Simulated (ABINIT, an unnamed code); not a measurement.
# TaC (Fm-3m): phonons and their coupling to the electrons, part 3 of 6

Aim: phonons of metallic TaC (Fm-3m) and how strongly they couple to the electrons.

ABINIT 10.8.3; DFT PBE, scalar-relativistic, plane waves, PseudoDojo norm-conserving pseudopotentials.

So far. Step 3 (Relaxing the cell and atoms): The volume changes by +2.0 % in this run and stands +2.0 % from the first cell. Step 5 (Zone-centre response): The acoustic modes at Γ come out as far as 2.4 cm⁻¹ from zero, where they should vanish, a small numerical error. The relaxed cell has a = 4.475 Å (conventional setting).

The database entry behind the starting cell differs from later determinations by our own check (0.1 to 0.3 % short, probably kX units), so it need not match the best structure at ambient conditions.

**7. Interpolated phonon bands**

anaddb transforms the dynamical matrices to force constants and back along the path; points of the mesh come back as solved, but for the sum rule and, in polar crystals, the LO-TO term at Γ; the rest is interpolation.

Contents of anaddb.abi:

```
ddb_filepath "all_DDB"
output_file "anaddb.abo"
outdata_prefix "anaddb"
ifcflag 1
ngqpt 4 4 4
nqshft 1
q1shft 0.0 0.0 0.0
asr 1
chneut 0
dipdip 0
dipquad 0
quadquad 0
enunit 0
eivec 0
nph1l 62
qph1l 
    0.0 0.0 0.0 1.0
    0.05 0.0 0.05 1.0
    0.1 0.0 0.1 1.0
    0.15 0.0 0.15 1.0
    0.2 0.0 0.2 1.0
    0.25 0.0 0.25 1.0
    0.3 0.0 0.3 1.0
    0.35 0.0 0.35 1.0
    0.4 0.0 0.4 1.0
    0.45 0.0 0.45 1.0
    0.5 0.0 0.5 1.0
    0.5125 0.025 0.5125 1.0
    0.525 0.05 0.525 1.0
    0.5375 0.075 0.5375 1.0
    0.55 0.1 0.55 1.0
    0.5625 0.125 0.5625 1.0
    0.575 0.15 0.575 1.0
    0.5875 0.175 0.5875 1.0
    0.6 0.2 0.6 1.0
    0.6125 0.225 0.6125 1.0
    0.625 0.25 0.625 1.0
    0.375 0.375 0.75 1.0
    0.3375 0.3375 0.675 1.0
    0.3 0.3 0.6 1.0
    0.2625 0.2625 0.525 1.0
    0.225 0.225 0.45 1.0
    0.1875 0.1875 0.375 1.0
    0.15 0.15 0.3 1.0
    0.1125 0.1125 0.225 1.0
    0.075 0.075 0.15 1.0
    0.0375 0.0375 0.075 1.0
    0.0 0.0 0.0 1.0
    0.05 0.05 0.05 1.0
    0.1 0.1 0.1 1.0
    0.15 0.15 0.15 1.0
    0.2 0.2 0.2 1.0
    0.25 0.25 0.25 1.0
    0.3 0.3 0.3 1.0
    0.35 0.35 0.35 1.0
    0.4 0.4 0.4 1.0
    0.45 0.45 0.45 1.0
    0.5 0.5 0.5 1.0
    0.5 0.475 0.525 1.0
    0.5 0.45 0.55 1.0
    0.5 0.425 0.575 1.0
    0.5 0.4 0.6 1.0
    0.5 0.375 0.625 1.0
    0.5 0.35 0.65 1.0
    0.5 0.325 0.675 1.0
    0.5 0.3 0.7 1.0
    0.5 0.275 0.725 1.0
    0.5 0.25 0.75 1.0
    0.5 0.225 0.725 1.0
    0.5 0.2 0.7 1.0
    0.5 0.175 0.675 1.0
    0.5 0.15 0.65 1.0
    0.5 0.125 0.625 1.0
    0.5 0.1 0.6 1.0
    0.5 0.075 0.575 1.0
    0.5 0.05 0.55 1.0
    0.5 0.025 0.525 1.0
    0.5 0.0 0.5 1.0
```

Contents of mrgddb.in:

```
all_DDB
merged
8
dfpt_gammao_DDB
dfpt_qo_DS1_DDB
dfpt_qo_DS2_DDB
dfpt_qo_DS3_DDB
dfpt_qo_DS4_DDB
dfpt_qo_DS5_DDB
dfpt_qo_DS6_DDB
dfpt_qo_DS7_DDB
```

Command:

```sh
mrgddb < mrgddb.in > mrgddb.log
OMP_NUM_THREADS=1 anaddb anaddb.abi > anaddb.log
```

Numbers of over 12 decimals in the logs are rounded to 6 here.

anaddb.abo, the main output file:

```text
[banners, grids, parts of the stress and lines that vanish by symmetry left out]
-outvars_anaddb: echo values of input variables ----------------------

 Flags :
[...]
Phonon wavevector (reduced coordinates) :  0.00000  0.00000  0.00000
 Phonon energies in Hartree :
[...]
Phonon frequencies in cm-1    :
-  0.000000E+00  0.000000E+00  0.000000E+00  5.409818E+02  5.409818E+02
-  5.409818E+02
[...]
Phonon wavevector (reduced coordinates) :  0.05000  0.00000  0.05000
 Phonon energies in Hartree :
[...]
Phonon frequencies in cm-1    :
-  2.944514E+01  2.944514E+01  5.368605E+01  5.418037E+02  5.418037E+02
-  5.511930E+02
[...]
Phonon wavevector (reduced coordinates) :  0.10000  0.00000  0.10000
 Phonon energies in Hartree :
[...]
Phonon frequencies in cm-1    :
-  5.562270E+01  5.562270E+01  9.621866E+01  5.433747E+02  5.433747E+02
-  5.765840E+02
[...]
Phonon wavevector (reduced coordinates) :  0.15000  0.00000  0.15000
 Phonon energies in Hartree :
[...]
Phonon frequencies in cm-1    :
-  7.751410E+01  7.751410E+01  1.229704E+02  5.444267E+02  5.444267E+02
-  6.054060E+02
[...]
Phonon wavevector (reduced coordinates) :  0.20000  0.00000  0.20000
 Phonon energies in Hartree :
[...]
Phonon frequencies in cm-1    :
-  9.655467E+01  9.655467E+01  1.362293E+02  5.455213E+02  5.455213E+02
-  6.273848E+02
  Phonon wavevector (reduced coordinates) :  0.25000  0.00000  0.25000
 Phonon energies in Hartree :
[...]
Phonon frequencies in cm-1    :
-  1.142012E+02  1.142012E+02  1.421374E+02  5.487980E+02  5.487980E+02
-  6.382326E+02
  Phonon wavevector (reduced coordinates) :  0.30000  0.00000  0.30000
 Phonon energies in Hartree :
[...]
Phonon frequencies in cm-1    :
-  1.296259E+02  1.296259E+02  1.470345E+02  5.552647E+02  5.552647E+02
-  6.387120E+02
  Phonon wavevector (reduced coordinates) :  0.35000  0.00000  0.35000
 Phonon energies in Hartree :
[...]
Phonon frequencies in cm-1    :
-  1.405680E+02  1.405680E+02  1.539355E+02  5.630971E+02  5.630971E+02
-  6.318730E+02
  Phonon wavevector (reduced coordinates) :  0.40000  0.00000  0.40000
 Phonon energies in Hartree :
[...]
Phonon frequencies in cm-1    :
-  1.459181E+02  1.459181E+02  1.617080E+02  5.693022E+02  5.693022E+02
-  6.216254E+02
  Phonon wavevector (reduced coordinates) :  0.45000  0.00000  0.45000
 Phonon energies in Hartree :
[...]
Phonon frequencies in cm-1    :
-  1.470933E+02  1.470933E+02  1.676200E+02  5.725082E+02  5.725082E+02
-  6.125378E+02
  Phonon wavevector (reduced coordinates) :  0.50000  0.00000  0.50000
 Phonon energies in Hartree :
[...]
Phonon frequencies in cm-1    :
-  1.469797E+02  1.469797E+02  1.697802E+02  5.733600E+02  5.733600E+02
-  6.088947E+02
  Phonon wavevector (reduced coordinates) :  0.51250  0.02500  0.51250
 Phonon energies in Hartree :
[...]
Phonon frequencies in cm-1    :
-  1.468941E+02  1.474249E+02  1.696596E+02  5.737141E+02  5.738609E+02
-  6.085095E+02
  Phonon wavevector (reduced coordinates) :  0.52500  0.05000  0.52500
 Phonon energies in Hartree :
[...]
Phonon frequencies in cm-1    :
-  1.466194E+02  1.486951E+02  1.692994E+02  5.747611E+02  5.753439E+02
-  6.073680E+02
  Phonon wavevector (reduced coordinates) :  0.53750  0.07500  0.53750
 Phonon energies in Hartree :
[...]
Phonon frequencies in cm-1    :
-  1.461059E+02  1.506073E+02  1.687039E+02  5.764558E+02  5.777518E+02
-  6.055105E+02
[...]
Phonon wavevector (reduced coordinates) :  0.50000  0.47500  0.52500
 Phonon energies in Hartree :
[...]
Phonon frequencies in cm-1    :
-  8.496001E+01  8.597543E+01  1.259315E+02  6.109969E+02  6.118610E+02
-  6.621905E+02
  Phonon wavevector (reduced coordinates) :  0.50000  0.45000  0.55000
 Phonon energies in Hartree :
[...]
Phonon frequencies in cm-1    :
-  8.986605E+01  9.370288E+01  1.311535E+02  6.085565E+02  6.115647E+02
-  6.575198E+02
  Phonon wavevector (reduced coordinates) :  0.50000  0.42500  0.57500
 Phonon energies in Hartree :
[...]
Phonon frequencies in cm-1    :
-  9.648668E+01  1.044985E+02  1.382505E+02  6.048002E+02  6.100796E+02
-  6.508502E+02
  Phonon wavevector (reduced coordinates) :  0.50000  0.40000  0.60000
 Phonon energies in Hartree :
[...]
Phonon frequencies in cm-1    :
-  1.034017E+02  1.165272E+02  1.456206E+02  6.001475E+02  6.065665E+02
-  6.433857E+02
  Phonon wavevector (reduced coordinates) :  0.50000  0.37500  0.62500
 Phonon energies in Hartree :
[...]
Phonon frequencies in cm-1    :
-  1.095901E+02  1.283769E+02  1.519722E+02  5.951015E+02  6.010180E+02
-  6.358800E+02
  Phonon wavevector (reduced coordinates) :  0.50000  0.35000  0.65000
 Phonon energies in Hartree :
[...]
Phonon frequencies in cm-1    :
-  1.145534E+02  1.390688E+02  1.565420E+02  5.901842E+02  5.944906E+02
-  6.284432E+02
[...]
Phonon wavevector (reduced coordinates) :  0.50000  0.02500  0.52500
 Phonon energies in Hartree :
[...]
Phonon frequencies in cm-1    :
-  1.468156E+02  1.478464E+02  1.695387E+02  5.739880E+02  5.744188E+02
-  6.081278E+02
  Phonon wavevector (reduced coordinates) :  0.50000  0.00000  0.50000
 Phonon energies in Hartree :
[...]
Phonon frequencies in cm-1    :
-  1.469797E+02  1.469797E+02  1.697802E+02  5.733600E+02  5.733600E+02
-  6.088947E+02
-
```

This step gave:

```yaml
lowest_frequency_on_the_path: 0 cm⁻¹
```

Anaddb. The phonon branches at the labelled points (cm⁻¹):

| point | branch 1 | branch 2 | branch 3 | branch 4 | branch 5 | branch 6 |
| --- | --- | --- | --- | --- | --- | --- |
| Γ | 0 | 0 | 0 | 541 | 541 | 541 |
| X | 147 | 147 | 170 | 573 | 573 | 609 |
| U | 130 | 159 | 159 | 580 | 598 | 610 |
| jump to K | 130 | 159 | 159 | 580 | 598 | 610 |
| Γ | 0 | 0 | 0 | 541 | 541 | 541 |
| L | 83 | 83 | 124 | 612 | 612 | 664 |
| W | 123 | 160 | 160 | 580 | 580 | 609 |
| X | 147 | 147 | 170 | 573 | 573 | 609 |

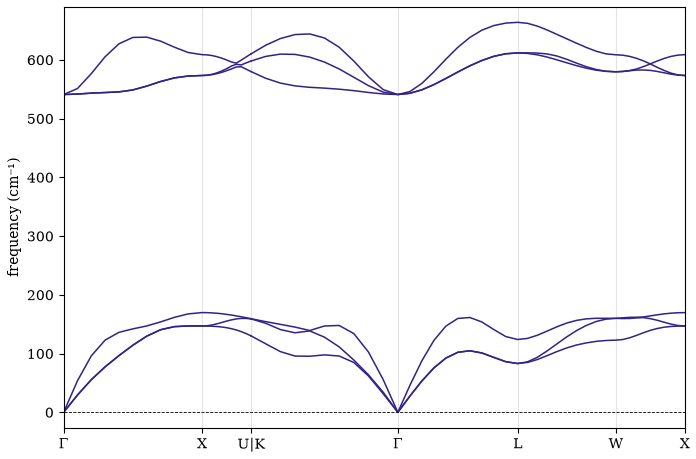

Phonon branches along the path.

All branches are real along the path.

**8. Sums over the zone**

Sums over the zone need many more wavevectors than were solved, so the interpolation is sampled on a dense mesh.

Contents of anaddb.abi:

```
ddb_filepath "all_DDB"
output_file "anaddb.abo"
outdata_prefix "anaddb"
ifcflag 1
ngqpt 4 4 4
nqshft 1
q1shft 0.0 0.0 0.0
asr 1
chneut 0
dipdip 0
dipquad 0
quadquad 0
prtdos 2
ng2qpt 17 17 17
dosdeltae 4.5563e-06
ntemper 11
temperinc 100.0
tempermin 0.0
```

Command:

```sh
OMP_NUM_THREADS=1 anaddb anaddb.abi > anaddb.log
```

anaddb.abo, the main output file:

```text
[banners, grids, parts of the stress and lines that vanish by symmetry left out]
-outvars_anaddb: echo values of input variables ----------------------

 Flags :
     ifcflag         1
 Miscellaneous information :
         asr         1
      chneut         0
 Interatomic Force Constants Inputs :
      dipdip         0
     dipquad         0
    quadquad         0
      ifcana         0
      ifcout         0
 Description of grid 1 :
        brav         1
       ngqpt         4         4         4
      nqshft         1
      q1shft
                     0.00000000E+00  0.00000000E+00  0.00000000E+00
 Phonon DOS information :
   dosdeltae  4.55630000E-06
    dossmear  4.55633525E-06
 Description of grid 2 (Fourier interp. or BZ sampling):
      ng2qpt        17        17        17
      ngrids         4
      q2shft         0.00000000E+00  0.00000000E+00  0.00000000E+00

================================================================================

 read the DDB information and perform some checks

  ==== Info on the Cryst% object ====
 Real(R)+Recip(G) space primitive vectors, cartesian coordinates (Bohr,Bohr^-1):
 R(1)=  0.0000000  4.2282406  4.2282406  G(1)= -0.1182525  0.1182525  0.1182525
 R(2)=  4.2282406  0.0000000  4.2282406  G(2)=  0.1182525 -0.1182525  0.1182525
 R(3)=  4.2282406  4.2282406  0.0000000  G(3)=  0.1182525  0.1182525 -0.1182525
 Unit cell volume ucvol=  1.5118512E+02 bohr^3
 Angles (23,13,12)=  6.00000000E+01  6.00000000E+01  6.00000000E+01 degrees
 Time-reversal symmetry is present
 Reduced atomic positions [iatom, xred, symbol]:
    1)    0.0000000  0.0000000  0.0000000  Ta
    2)    0.5000000  0.5000000  0.5000000   C

 DDB file with 8 blocks has been read.

================================================================================

 Calculation of the interatomic forces

       Homogeneous q point set in the B.Z.
 Grid q points  :       64
  1)   0.00000000E+00  0.00000000E+00  0.00000000E+00
  2)   2.50000000E-01  0.00000000E+00  0.00000000E+00
  3)   5.00000000E-01  0.00000000E+00  0.00000000E+00
  4)  -2.50000000E-01  0.00000000E+00  0.00000000E+00
  5)   0.00000000E+00  2.50000000E-01  0.00000000E+00
  6)   2.50000000E-01  2.50000000E-01  0.00000000E+00
  7)   5.00000000E-01  2.50000000E-01  0.00000000E+00
  8)  -2.50000000E-01  2.50000000E-01  0.00000000E+00
  9)   0.00000000E+00  5.00000000E-01  0.00000000E+00
 10)   2.50000000E-01  5.00000000E-01  0.00000000E+00
 11)   5.00000000E-01  5.00000000E-01  0.00000000E+00
 12)  -2.50000000E-01  5.00000000E-01  0.00000000E+00
 13)   0.00000000E+00 -2.50000000E-01  0.00000000E+00
 14)   2.50000000E-01 -2.50000000E-01  0.00000000E+00
[...]
58)   2.50000000E-01  5.00000000E-01 -2.50000000E-01
 59)   5.00000000E-01  5.00000000E-01 -2.50000000E-01
 60)  -2.50000000E-01  5.00000000E-01 -2.50000000E-01
 61)   0.00000000E+00 -2.50000000E-01 -2.50000000E-01
 62)   2.50000000E-01 -2.50000000E-01 -2.50000000E-01
 63)   5.00000000E-01 -2.50000000E-01 -2.50000000E-01
 64)  -2.50000000E-01 -2.50000000E-01 -2.50000000E-01

 The interatomic forces have been obtained

================================================================================

 Calculation of phonon density of states

 Average speed of sound partial sums:     0.1944946533E-02 (at units)
-                                   =           4.2549 [km/s]

 Debye frequency from partial sums:     0.1423054853E-02 (Ha)
-                                 =     0.9363251132E+01 (THz)
-Debye temperature from partial sums:     0.4493651814E+03 (K)

 Average speed of sound:     0.2496899298E-02 (at units)
-                      =           5.4624 [km/s]

 Debye frequency from DOS:     0.1826900946E-02 (Ha)
-                        =     0.1202043078E+02 (THz)
-Debye temperature from DOS:     0.5768896917E+03 (K)

-
```

Numbers from this step:

```yaml
share_of_modes_beyond_3i_cm_minus1_on_the_dense_interpolated_mesh: 0
zero_point_energy_per_atom: 67.84 meV
heat_capacity_at_300_k: 18.61 J/(mol atoms K)
vibrational_entropy_at_300_k: 21.58 J/(mol atoms K)
```

The phonon density of states has structure finer than the step of the table below, so its rows give means over 50 cm⁻¹, whole bins alone (the curve runs from -30 to 694 cm⁻¹). Peaks (cm⁻¹: height): 154.0: 0.0682, 582.0: 0.0486, 610.0: 0.0503, 638.0: 0.0348.

Tetrahedra. Phonon density of states against wavenumber; means over each step:

| wavenumber (cm⁻¹) | phonon density of states (1/cm⁻¹/cell) |
| --- | --- |
| 0 | 9.4e-6 |
| 50 | 7.8e-4 |
| 100 | 0.0220 |
| 150 | 0.0372 |
| 200 | 0 |
| 250 | 0 |
| 300 | 0 |
| 350 | 0 |
| 400 | 0 |
| 450 | 0 |
| 500 | 0 |
| 550 | 0.0115 |
| 600 | 0.0360 |
| 650 | 0.0124 |

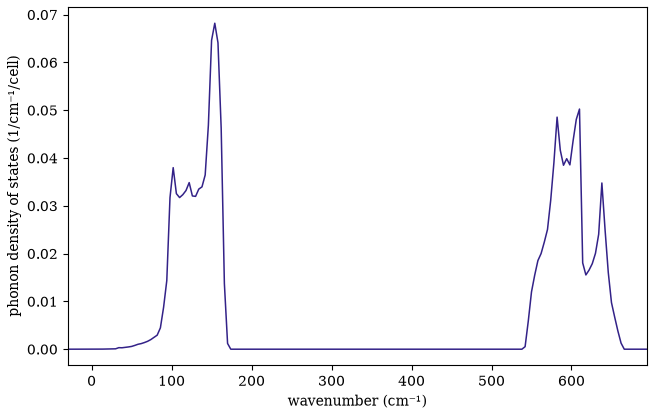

Phonon density of states, plotted against wavenumber.

Harmonic thermodynamic functions per atom, summed over the density of states scaled to three modes an atom; melting is ignored. Thermodynamic functions:

| T (K) | F_vib (meV/atom) | S (J/mol-atom/K) | C_V (J/mol-atom/K) |
| --- | --- | --- | --- |
| 0 | 67.84 | 0 | 0 |
| 50 | 67.64 | 1.628 | 4.414 |
| 100 | 65.53 | 6.526 | 9.49 |
| 200 | 54.31 | 14.79 | 14.79 |
| 300 | 35.36 | 21.58 | 18.61 |
| 400 | 9.96 | 27.26 | 20.83 |
| 500 | -20.85 | 32.06 | 22.12 |
| 600 | -56.26 | 36.17 | 22.9 |
| 700 | -95.64 | 39.74 | 23.4 |
| 800 | -138.5 | 42.89 | 23.75 |
| 900 | -184.4 | 45.7 | 23.99 |
| 1000 | -233.1 | 48.24 | 24.16 |

At 300 K the heat capacity has reached 75 % of the Dulong-Petit value.

**9. Levels on a dense mesh**

The coupling is a sum over pairs of states at the Fermi level and needs a much denser mesh than the density does.

Contents of nscf.abi:

```
# bands on a dense mesh
iscf -2
getden_filepath "gso_DEN"
tolwfr 1.0d-16
nbdbuf 2
prtwf 1

# basis, mesh and filling
ecut 37.0
ngkpt 24 24 24
nshiftk 1
shiftk 0.0 0.0 0.0
istwfk *1
occopt 7
tsmear 0.01
nband 15
nstep 100
diemac 1000000.0
prtebands 0
prtgsr 0

# cell and atoms
acell 3*1.0 Angstrom
rprim 
    0.0 2.237488551 2.237488551
    2.237488551 0.0 2.237488551
    2.237488551 2.237488551 0.0
ntypat 2
znucl 73 6
natom 2
typat 1 2
xred 
    0.0 0.0 0.0
    0.5 0.5 0.5
pp_dirpath "./pseudo"
pseudos "Ta.upf, C.upf"
```

Command:

```sh
OMP_NUM_THREADS=1 mpirun -n 16 abinit nscf.abi > nscf.log
```

nscf.abo, the main output file:

```text
[banners, grids, parts of the stress and lines that vanish by symmetry left out]
- input  file    -> nscf.abi
- output file    -> nscf.abo
- root for input  files -> nscfi
[...]
Symmetries : space group Fm -3 m (#225); Bravais cF (face-center cubic)
[...]
mpw =        1660          nfft =       46656          nkpt =         413
[...]
== DATASET  1 ==================================================================
[...]
cutoff_energies: {ecut:  37.0, pawecutdg:  -1.0, }
[...]
-outvars: echo values of variables after computation
            acell      1.8897261259E+00  1.8897261259E+00  1.8897261259E+00 Bohr
================================================================================
```

(Continued in part 4 of 6.)

[Host names and launcher messages were left out of these logs when they were recorded.]

[Logs are printed without paths, hosts, clocks, repeated set-up lines and the standing remarks that a program may print on its own settings, such as how far it seeks lower states.]

[Hosts, paths, dates, database ids (printed as entryN), source tags and the programs' standing remarks are cut or masked in the printed files.]
